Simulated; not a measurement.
## Charge state −3 of V_Al in SrAl2S4 (Cccm)

Aim: the structure, spin and electronic states of V_Al in SrAl2S4 (Cccm) with charge −3. The model is a cell of 56 host atoms with 1 Al taken out.

Method: plane-wave PAW DFT, PBEsol and LDA; relaxation and single points of a defect supercell at fixed charge in a uniform background.

**1. Starting point**

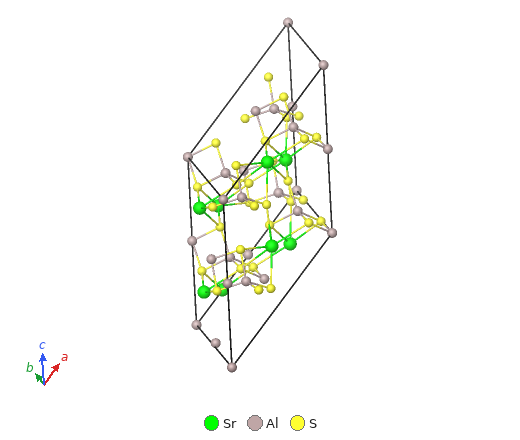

The starting structure, seen slightly off an axis (strontium green, aluminium light grey, sulfur yellow). Bonds to atoms that aren't drawn are left out. Some periodic images of atoms are drawn too.

The cell holds 55 atoms: 8 Sr, 15 Al and 32 S. Cell: a = 14.695 Å, b = 11.978 Å, c = 11.937 Å, α = 75.8°, β = 52.2°, γ = 52.0°. It derives from SrAl2S4 (space group Cccm). Nearest the centre at fractional (0.619, 0.381, 0.620): S30 at 2.25 Å, S47 at 2.27 Å, S53 at 2.27 Å, S27 at 2.29 Å, Al13 at 2.95 Å, Al14 at 2.98 Å, S25 at 3.71 Å, Sr4 at 3.76 Å. The cell carries charge −3.

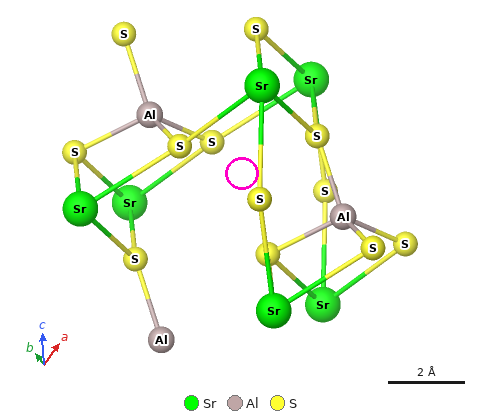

The atoms within 5 Å of the centre. A ring marks the centre wherever it is empty.

Known beforehand: the electronic dielectric constant, (5.15, 4.65, 4.64), and the static one, (9.32, 8.46, 7.92), computed on the host (DFPT, PBEsol).

The cell's shortest repeat is 11.8 Å.

**2. Relaxation, PBEsol**

Each atom starts 0.05 Å or so off its site in a random direction: a symmetric start keeps its symmetry, and would miss off-centre moves and Jahn–Teller distortions. Forces are taken at one point at (¼, ¼, ¼). The cell holds 3 electrons more than the neutral one, with a uniform background that keeps it neutral on the whole.

Contents of qm3.relax/input.yaml:

```yaml
crystal:
  lattice:
    - [0.0, 10.36681709, 10.41477452]
    - [5.91708563, 0.0, 10.41477452]
    - [5.91708563, 10.36681709, 0.0]
  atoms:
    - { symbol: Sr, position: [0.375, 0.875, 0.125] }
    - { symbol: Sr, position: [0.375, 0.875, 0.625] }
    - { symbol: Sr, position: [0.875, 0.375, 0.125] }
    - { symbol: Sr, position: [0.875, 0.375, 0.625] }
    - { symbol: Sr, position: [0.125, 0.625, 0.375] }
    - { symbol: Sr, position: [0.125, 0.625, 0.875] }
    - { symbol: Sr, position: [0.625, 0.125, 0.375] }
    - { symbol: Sr, position: [0.625, 0.125, 0.875] }
    - { symbol: Al, position: [0.11860939, 0.88139061, 0.11981368] }
    - { symbol: Al, position: [0.11860939, 0.88139061, 0.61981368] }
    - { symbol: Al, position: [0.61860939, 0.38139061, 0.11981368] }
    - { symbol: Al, position: [0.38139061, 0.61860939, 0.38018632] }
    - { symbol: Al, position: [0.38139061, 0.61860939, 0.88018632] }
    - { symbol: Al, position: [0.88139061, 0.11860939, 0.38018632] }
    - { symbol: Al, position: [0.88139061, 0.11860939, 0.88018632] }
    - { symbol: Al, position: [0.36981368, 0.13018632, 0.36860939] }
    - { symbol: Al, position: [0.36981368, 0.13018632, 0.86860939] }
    - { symbol: Al, position: [0.86981368, 0.63018632, 0.36860939] }
    - { symbol: Al, position: [0.86981368, 0.63018632, 0.86860939] }
    - { symbol: Al, position: [0.13018632, 0.36981368, 0.13139061] }
    - { symbol: Al, position: [0.13018632, 0.36981368, 0.63139061] }
    - { symbol: Al, position: [0.63018632, 0.86981368, 0.13139061] }
    - { symbol: Al, position: [0.63018632, 0.86981368, 0.63139061] }
    - { symbol: S, position: [0.32363615, 0.67636385, 0.09106717] }
    - { symbol: S, position: [0.32363615, 0.67636385, 0.59106717] }
    - { symbol: S, position: [0.82363615, 0.17636385, 0.09106717] }
    - { symbol: S, position: [0.82363615, 0.17636385, 0.59106717] }
    - { symbol: S, position: [0.17636385, 0.82363615, 0.40893283] }
    - { symbol: S, position: [0.17636385, 0.82363615, 0.90893283] }
    - { symbol: S, position: [0.67636385, 0.32363615, 0.40893283] }
    - { symbol: S, position: [0.67636385, 0.32363615, 0.90893283] }
    - { symbol: S, position: [0.34106717, 0.15893283, 0.07363615] }
    - { symbol: S, position: [0.34106717, 0.15893283, 0.57363615] }
    - { symbol: S, position: [0.84106717, 0.65893283, 0.07363615] }
    - { symbol: S, position: [0.84106717, 0.65893283, 0.57363615] }
    - { symbol: S, position: [0.15893283, 0.34106717, 0.42636385] }
    - { symbol: S, position: [0.15893283, 0.34106717, 0.92636385] }
    - { symbol: S, position: [0.65893283, 0.84106717, 0.42636385] }
    - { symbol: S, position: [0.65893283, 0.84106717, 0.92636385] }
    - { symbol: S, position: [0.41743096, 0.91743096, 0.33256904] }
    - { symbol: S, position: [0.41743096, 0.91743096, 0.83256904] }
    - { symbol: S, position: [0.91743096, 0.41743096, 0.33256904] }
    - { symbol: S, position: [0.91743096, 0.41743096, 0.83256904] }
    - { symbol: S, position: [0.08256904, 0.08256904, 0.16743096] }
    - { symbol: S, position: [0.08256904, 0.08256904, 0.66743096] }
    - { symbol: S, position: [0.58256904, 0.58256904, 0.16743096] }
    - { symbol: S, position: [0.58256904, 0.58256904, 0.66743096] }
    - { symbol: S, position: [0.08256904, 0.58256904, 0.16743096] }
    - { symbol: S, position: [0.08256904, 0.58256904, 0.66743096] }
    - { symbol: S, position: [0.58256904, 0.08256904, 0.16743096] }
    - { symbol: S, position: [0.58256904, 0.08256904, 0.66743096] }
    - { symbol: S, position: [0.41743096, 0.41743096, 0.33256904] }
    - { symbol: S, position: [0.41743096, 0.41743096, 0.83256904] }
    - { symbol: S, position: [0.91743096, 0.91743096, 0.33256904] }
    - { symbol: S, position: [0.91743096, 0.91743096, 0.83256904] }
  host:
    repeats: [1, 1, 1]
    atoms:
      - { symbol: Sr, position: [0.375, 0.875, 0.125] }
      - { symbol: Sr, position: [0.375, 0.875, 0.625] }
      # ... 54 more atoms of the perfect host
total_charge: -3
basis:
  ecutwfc: 420
  xc_grid: 2
hamiltonian:
  xc: pbesol
kpoints:
  mp_grid: { grid: [1, 1, 1], shift: [0.25, 0.25, 0.25] }
scf:
  occupations: { method: fixed }
  max_iter: 100
output:
  forces: true
  charged_corrections:
    epsilon: [5.15, 4.65, 4.64]
    static_epsilon: [9.32, 8.46, 7.92]
    defect_position: [0.619155, 0.380845, 0.62021]
relax:
  f_tol: 0.02
  max_steps: 80
  random_displacement: { amplitude: 0.05, seed: 4402 }
checkpoint:
  write: "../qm3.relax.run"
  compress: false
  write_wavefunctions: true
  write_every: 100000
```

Run with:

```sh
> dft run input.yaml --threads 8 --pin off --max-ram 22609MiB --backend cpu --events-out ev --progress --plain --runs-dir out
```

Numbers of over 12 decimals in the logs are rounded to 6 here.

Log:

```text
[... repeated set-up lines and file paths are left out, and long positions are rounded to six places ...]
Engine: dft, aarch64-unknown-linux-gnu
Pseudopotentials: kind: paw
Pseudopotential: Sr, paw, valence charge 10, recommended cutoff 420 eV (normal), Sr.paw
Pseudopotential: Al, paw, valence charge 3, recommended cutoff 420 eV (normal), Al.paw
Pseudopotential: S, paw, valence charge 6, recommended cutoff 420 eV (normal), S.paw
Functional definition: PBEsol
  exchange = pbesol_x
  correlation = pbesol_c
Crystal: 55 atoms, lattice volume = 1277.713 Å³
Basis set: ecut = 420 eV, 24919 PW (Γ), exchange–correlation on 200×162×160 points (8 copies of the dense FFT grid, shifted against one another)
Bands: 215, of which v1, the nominal top of the filled ones, is band 160 counted from 1 (159 counted from 0)
Symmetry: 1 space group operations
k-points: 1
Non-local potential: Sr, projectors of the file, l = 0: 3, l = 1: 2, l = 2: 2
Non-local potential: Al, projectors of the file, l = 0: 2, l = 1: 2, l = 2: 1
Non-local potential: S, projectors of the file, l = 0: 2, l = 1: 2, l = 2: 2
PAW form: soft (Blöchl's): semilocal exchange-correlation on the pseudo side does not see the compensation charge
PAW frozen core: Sr, regenerated for the run's functional, and the local potential with it (the file was generated under x = pbe(κ = 0.804, μ = 0.219515), c = pbe(β = 0.066725))
PAW frozen core: Al, regenerated for the run's functional, and the local potential with it (the file was generated under x = pbe(κ = 0.804, μ = 0.219515), c = pbe(β = 0.066725))
PAW frozen core: S, regenerated for the run's functional, and the local potential with it (the file was generated under x = pbe(κ = 0.804, μ = 0.219515), c = pbe(β = 0.066725))
PAW one-centre angular grid: Sr, 110 points (default); XC on 64 Gauss nodes
PAW one-centre angular grid: Al, 110 points (default); XC on 64 Gauss nodes
PAW one-centre angular grid: S, 110 points (default); XC on 64 Gauss nodes
Initial density: superposition of atomic densities (neutral atoms scaled as one to the charged cell's electrons: chi_scale 0, normalization atom), corrected by the library's trained network
Initial wavefunctions: pseudopotential atomic-orbital guess
Functional: x = pbesol(κ = 0.804, μ = 0.123457), c = pbesol(β = 0.046)
SCF iter   1: F=—  HF=-64182.587647 eV  |F-HF|=—  |Δ(HF+E_count)|=         —  Δρ=9.74e-3  dr2=3.28e0  ethr=1.77e-3  ⟨swp⟩=8.0  Hψ=775  notcnv=0  defer=51
preconditioner: auto → Resta (q_TF=auto, 2.166 Å⁻¹)  ε∞=3.5  [insulator: Δε(μ)=2.815 eV  Ē_g=11.409 eV  n_scr=192 (ndim 8)  ℏωp=18.1 eV  f_vac=0.036  ε∞_Penn≈3.5]
SCF iter   2: F=—  HF=-64181.696337 eV  |F-HF|=—  |Δ(HF+E_count)|=   8.91e-1  Δρ=4.17e-3  dr2=4.87e-1  ethr=1.03e-3  ⟨swp⟩=4.0  Hψ=367  notcnv=0  defer=52
SCF iter   3: F=—  HF=-64181.536213 eV  |F-HF|=—  |Δ(HF+E_count)|=   1.60e-1  Δρ=1.32e-3  dr2=4.69e-2  ethr=1.52e-4  ⟨swp⟩=3.0  Hψ=379  notcnv=0  defer=53
SCF iter   4: F=—  HF=-64181.528372 eV  |F-HF|=—  |Δ(HF+E_count)|=   7.84e-3  Δρ=4.39e-4  dr2=4.17e-3  ethr=1.47e-5  ⟨swp⟩=4.0  Hψ=272  notcnv=0  defer=53
SCF iter   5: F=—  HF=-64181.530422 eV  |F-HF|=—  |Δ(HF+E_count)|=   2.05e-3  Δρ=1.25e-4  dr2=3.82e-4  ethr=1.30e-6  ⟨swp⟩=2.0  Hψ=317  notcnv=0  defer=53
SCF iter   6: F=—  HF=-64181.530738 eV  |F-HF|=—  |Δ(HF+E_count)|=   3.16e-4  Δρ=4.15e-5  dr2=5.07e-5  ethr=1.19e-7  ⟨swp⟩=2.0  Hψ=271  notcnv=0  defer=53
SCF iter   7: F=—  HF=-64181.530845 eV  |F-HF|=—  |Δ(HF+E_count)|=   1.07e-4  Δρ=1.37e-5  dr2=6.29e-6  ethr=3.12e-9  ⟨swp⟩=6.0  Hψ=759  notcnv=0
SCF iter   8: F=-64181.530859 eV  HF=-64181.530858 eV  |F-HF|=4.85e-7  |Δ(HF+E_count)|=   1.30e-5  Δρ=6.76e-6  dr2=1.36e-6  ethr=1.97e-9  ⟨swp⟩=3.0  Hψ=687  notcnv=0
SCF 1 converged in 8 iterations: F = -64181.530859 eV  dr2 = 1.36e-6
  greatest PAW one-centre occupation: 0.986 electrons in one spin orbital (limit 2), on the Sr atom at site 0 (counted from 0), in its partial waves of l = 0
relax step   1: F+E_penalty+E_count = -64181.53085889 eV  Δ(F+E_penalty+E_count) = +0.000e0 eV  max|allowed force component| = 2.393e0 eV/Å  Δτ_max = 0.0000 Å  (8 SCF iters, dr2 threshold 1.00e-5 eV, accepted)
[... the SCF cycles and remarks between the steps are left out from here to the last step ...]
relax step   2: F+E_penalty+E_count = -64183.23651126 eV  Δ(F+E_penalty+E_count) = -1.706e0 eV  max|allowed force component| = 1.189e0 eV/Å  Δτ_max = 0.1932 Å  (6 SCF iters, dr2 threshold 1.00e-4 eV, accepted)
relax step   3: F+E_penalty+E_count = -64183.56647325 eV  Δ(F+E_penalty+E_count) = -3.300e-1 eV  max|allowed force component| = 2.485e-1 eV/Å  Δτ_max = 0.1939 Å  (5 SCF iters, dr2 threshold 8.83e-5 eV, accepted)
relax step   4: F+E_penalty+E_count = -64183.61125930 eV  Δ(F+E_penalty+E_count) = -4.479e-2 eV  max|allowed force component| = 1.617e-1 eV/Å  Δτ_max = 0.2000 Å  (6 SCF iters, dr2 threshold 3.86e-6 eV, accepted)
relax step   5: F+E_penalty+E_count = -64183.63887137 eV  Δ(F+E_penalty+E_count) = -2.761e-2 eV  max|allowed force component| = 9.146e-2 eV/Å  Δτ_max = 0.0488 Å  (6 SCF iters, dr2 threshold 1.63e-6 eV, accepted)
relax step   6: F+E_penalty+E_count = -64183.65389613 eV  Δ(F+E_penalty+E_count) = -1.502e-2 eV  max|allowed force component| = 8.963e-2 eV/Å  Δτ_max = 0.1156 Å  (6 SCF iters, dr2 threshold 2.68e-6 eV, accepted)
relax step   7: F+E_penalty+E_count = -64183.66982762 eV  Δ(F+E_penalty+E_count) = -1.593e-2 eV  max|allowed force component| = 1.000e-1 eV/Å  Δτ_max = 0.1947 Å  (6 SCF iters, dr2 threshold 2.57e-6 eV, accepted)
relax step   8: F+E_penalty+E_count = -64183.67647415 eV  Δ(F+E_penalty+E_count) = -6.647e-3 eV  max|allowed force component| = 4.456e-2 eV/Å  Δτ_max = 0.0395 Å  (4 SCF iters, dr2 threshold 9.61e-6 eV, accepted)
relax step   9: F+E_penalty+E_count = -64183.67826568 eV  Δ(F+E_penalty+E_count) = -1.792e-3 eV  max|allowed force component| = 2.436e-2 eV/Å  Δτ_max = 0.0230 Å  (7 SCF iters, accepted)
SCF iter   1: F=—  HF=-64183.678333 eV  |F-HF|=—  |Δ(HF+E_count)|=         —  Δρ=2.88e-4  dr2=1.68e-3  ethr=5.15e-6  ⟨swp⟩=7.0  Hψ=554  notcnv=0  defer=53
SCF iter   2: F=—  HF=-64183.677982 eV  |F-HF|=—  |Δ(HF+E_count)|=   3.52e-4  Δρ=1.43e-4  dr2=2.87e-4  ethr=5.24e-7  ⟨swp⟩=3.0  Hψ=375  notcnv=0  defer=53
SCF iter   3: F=—  HF=-64183.677934 eV  |F-HF|=—  |Δ(HF+E_count)|=   4.77e-5  Δρ=3.32e-5  dr2=1.42e-5  ethr=8.98e-8  ⟨swp⟩=2.0  Hψ=314  notcnv=0  defer=52
SCF iter   4: F=—  HF=-64183.678953 eV  |F-HF|=—  |Δ(HF+E_count)|=   1.02e-3  Δρ=6.98e-6  dr2=1.03e-6  ethr=4.43e-9  ⟨swp⟩=2.0  Hψ=315  notcnv=0  defer=49
SCF iter   5: F=—  HF=-64183.678954 eV  |F-HF|=—  |Δ(HF+E_count)|=   9.27e-7  Δρ=2.40e-6  dr2=1.39e-7  ethr=3.13e-11  ⟨swp⟩=5.0  Hψ=772  notcnv=0
SCF iter   6: F=-64183.678954 eV  HF=-64183.678954 eV  |F-HF|=3.34e-8  |Δ(HF+E_count)|=   3.25e-7  Δρ=7.55e-7  dr2=2.00e-8  ethr=3.13e-11  ⟨swp⟩=5.0  Hψ=687  notcnv=0
SCF 10 converged in 6 iterations: F = -64183.678954 eV  dr2 = 2.00e-8
relax step  10: F+E_penalty+E_count = -64183.67895443 eV  Δ(F+E_penalty+E_count) = -6.888e-4 eV  max|allowed force component| = 9.912e-3 eV/Å  Δτ_max = 0.0092 Å  (6 SCF iters, accepted)
NSCF: frozen V_eff on 1 k-points
the band table was solved once a step of the walk had ended and its energy, with any forces and stress, was formed, with the checks that follow a solve (1194 applications of the Hamiltonian). They found nothing against the state; [...]
SCF converged after 6 iterations
Free energy (F): -64183.678954 eV
Harris-Foulkes:  -64183.678954 eV  (|F-HF|=3.34e-8)
Internal energy: -64183.678954 eV  (E = F + TS)
E sigma→0 (E₀):  -64183.678954 eV
Fermi energy:    5.172397 eV
--- Per-component energies (eV) ---
  E_band       = -1011.565791
  E_kinetic    = 5794.111180
  E_local      = -10395.082143  (includes V_loc(G=0)·N_el)
  E_nonlocal   = 2697.449377
  E_hartree    = 3014.095287
  E_xc         = -5087.465770
  E_vxc        = -4586.631444  (∫ρ·V_xc dr)
  E_paw        = -46674.017714  (= ΣΔE_a)
  E_vpaw       = -549.603728  (= ΣTr[D̂ρ^β])
  E_aug_tail   = 0.000002  (compensation charges beyond the density's cutoff)
  E_ewald      = -13536.113416
  E_core_change = 3.344242  (= ΣΔE_core)
  E_smearing   = -0.000000  (= −TS)
  E_closure    = 0.000000  (closes the sum)
  E_deformation_potential = -36.279623  (in the stress; not in F)
  Σ components = -64183.678954   (vs F -64183.678954, Δ=0.00e0)
--- Forces (eV/Å), atoms counted from 1 ---
  atom   1  Sr    -0.00103978     0.00116291    -0.00270796
  atom   2  Sr    -0.00145535    -0.00115141    -0.00420953
  [... 1 atom left out ...]
  atom   4  Sr    -0.00101781    -0.00061927    -0.00501573
  [... 3 atoms left out ...]
  atom   8  Sr     0.00117450    -0.00294795     0.00398708
  [... 4 atoms left out ...]
  atom  13  Al    -0.00176765     0.00023122    -0.00310691
  atom  14  Al    -0.00250675    -0.00066766     0.00078467
  [... 10 atoms left out ...]
  atom  25  S      0.00683476    -0.00222260    -0.00035123
  [... 1 atom left out ...]
  atom  27  S      0.00847095    -0.00461792     0.00004851
  [... 2 atoms left out ...]
  atom  30  S     -0.00779945     0.00471519    -0.00281843
  [... 11 atoms left out ...]
  atom  42  S      0.00055347     0.00026146    -0.00091047
  [... 4 atoms left out ...]
  atom  47  S      0.00148791     0.00090329     0.00596586
  [... 5 atoms left out ...]
  atom  53  S     -0.00112934    -0.00098243    -0.00283006
  [... 2 atoms left out ...]
  max |Σ_I F_I| component: 2.55e-5 eV/Å
--- Charged-cell corrections in eV (Makov–Payne, q = -3.000 e, ε = [9.320, 8.460, 7.920]) ---
  F (periodic)     = -64183.678954  (uncorrected; the corrections below are reported, never added to it)
  E_corr1          = +2.008971  (monopole, q²α_M/2ε̄L, of the cell on which ε is isotropic)
  F Makov-Payne    = -64181.669983  (F + E_corr1; no measured alignment; for a localised charge, not one spread in a band: unchecked)
  no potential alignment in this run, which stands beside a crystal: run the host's input off dft write-host-input, and read the two finished runs by dft place-levels (neither reads a slab, a wire or a sheet, whose cell leaves a vacuum)
--- Band table (eV) ---
  k-point 0: bands = ["-29.4289", "-29.4282", "-29.2671", "-29.2623", [... 207 left out ...] "10.4567", "10.5283", "10.5671", "10.5926"]
--- Relaxed structure (10 steps of the walk, 10 accepted, 0 SCFs on fresh bases) ---
  F+E_penalty+E_count = -64183.67895443 eV   max|allowed force component| = 9.912e-3 eV/Å
  atoms:
    - { symbol: Sr, position: [0.380921, 0.868116, 0.116559] }
    - { symbol: Sr, position: [0.377631, 0.863498, 0.627034] }
    [... 1 atom left out ...]
    - { symbol: Sr, position: [0.856254, 0.377517, 0.627117] }
    [... 3 atoms left out ...]
    - { symbol: Sr, position: [0.622637, 0.143541, 0.860652] }
    [... 4 atoms left out ...]
    - { symbol: Al, position: [0.397303, 0.602574, 0.861245] }
    - { symbol: Al, position: [0.881724, 0.118611, 0.393015] }
    [... 10 atoms left out ...]
    - { symbol: S, position: [0.295092, 0.704713, 0.596069] }
    [... 1 atom left out ...]
    - { symbol: S, position: [0.876942, 0.123037, 0.583552] }
    [... 2 atoms left out ...]
    - { symbol: S, position: [0.689375, 0.310907, 0.410632] }
    [... 11 atoms left out ...]
    - { symbol: S, position: [0.924187, 0.413603, 0.328415] }
    [... 4 atoms left out ...]
    - { symbol: S, position: [0.580549, 0.598728, 0.668696] }
    [... 5 atoms left out ...]
    - { symbol: S, position: [0.399373, 0.419912, 0.851043] }
    [... 2 atoms left out ...]
```

Wall time 60 s (8 threads of Arm Neoverse V2, shared host); peak memory 1.9 GiB.

The steps of the relaxation:

| step | energy less that of the first step (eV) | largest force component (eV/Å) |
| --- | --- | --- |
| 1 | 0.0000 | 2.3925 |
| 2 | -1.7057 | 1.1889 |
| 3 | -2.0356 | 0.2485 |
| 4 | -2.0804 | 0.1617 |
| 5 | -2.1080 | 0.0915 |
| 6 | -2.1230 | 0.0896 |
| 7 | -2.1390 | 0.1000 |
| 8 | -2.1456 | 0.0446 |
| 9 | -2.1474 | 0.0244 |
| 10 | -2.1481 | 0.0099 |

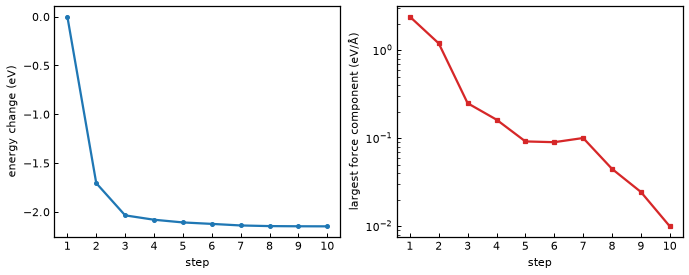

Energy and largest force along the relaxation.

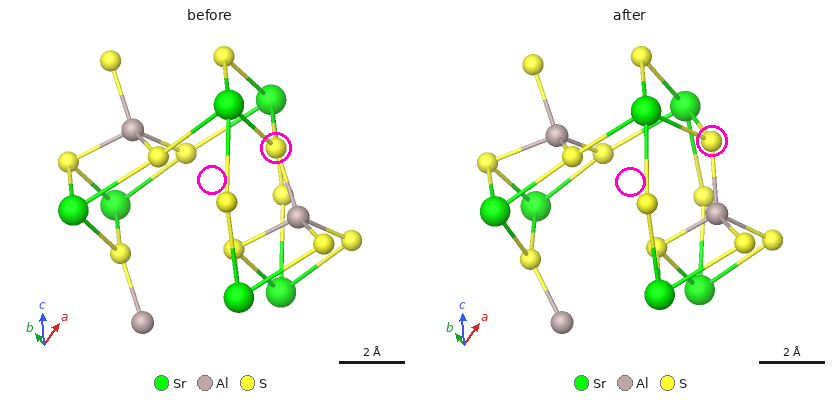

Before and after: the atoms that start within 5 Å of the centre. S27, which moves most, is ringed if it is among them. A ring with no atom in it marks the empty centre.

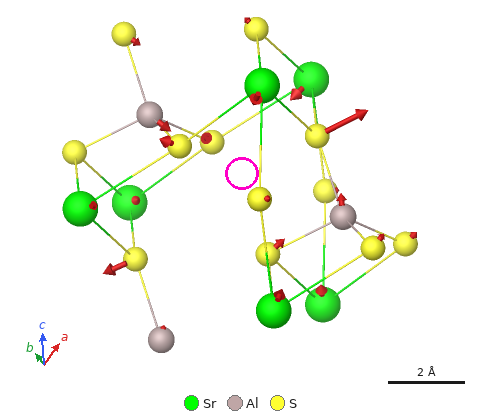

Displacements in the relaxation from the typed sites near the centre, exaggerated, the mean shift taken out; the longest in the cell stands for 0.59 Å. A ring marks the centre wherever it is empty.

The atoms that moved most (Å, from the sites as typed, ahead of the random displacement, the mean shift of all atoms taken out):

```
atom      dx      dy      dz  length
 S27  -0.352   0.470   0.001   0.587
Al10   0.138  -0.545   0.000   0.562
 S25   0.205  -0.249   0.000   0.323
 Sr8   0.033  -0.178   0.170   0.248
 Sr4   0.035  -0.177  -0.167   0.246
 S28  -0.225  -0.078   0.002   0.238
 S53   0.132  -0.001  -0.161   0.208
Al13  -0.199  -0.036   0.000   0.202
```

The largest force component ends at 0.0099 eV/Å, within the tolerance of 0.02 eV/Å. The energy fell by 2.15 eV, counted from the randomly displaced start.

Neighbours of the ideal centre at the end:

```
atom  distance (Å)
 S30         2.190
 S47         2.445
 S53         2.471
Al13         2.745
 S27         2.888
Al14         2.921
 Sr8         3.518
 Sr4         3.518
```

(Part 1 of 2 ends here.)

[Logs are printed without paths, hosts, clocks, repeated set-up lines and the standing remarks that a program may print on its own settings, such as how far it seeks lower states.]

[Hosts, paths, dates, database ids (printed as entryN), source tags and the programs' standing remarks are cut or masked in the printed files.]

[A defect's name tells the site on which it was built; relaxed atoms can leave that site.]

[For some hosts the program warned that the k-mesh of the response run may be too coarse for force constants and the static dielectric constant; such warnings are not shown here.]
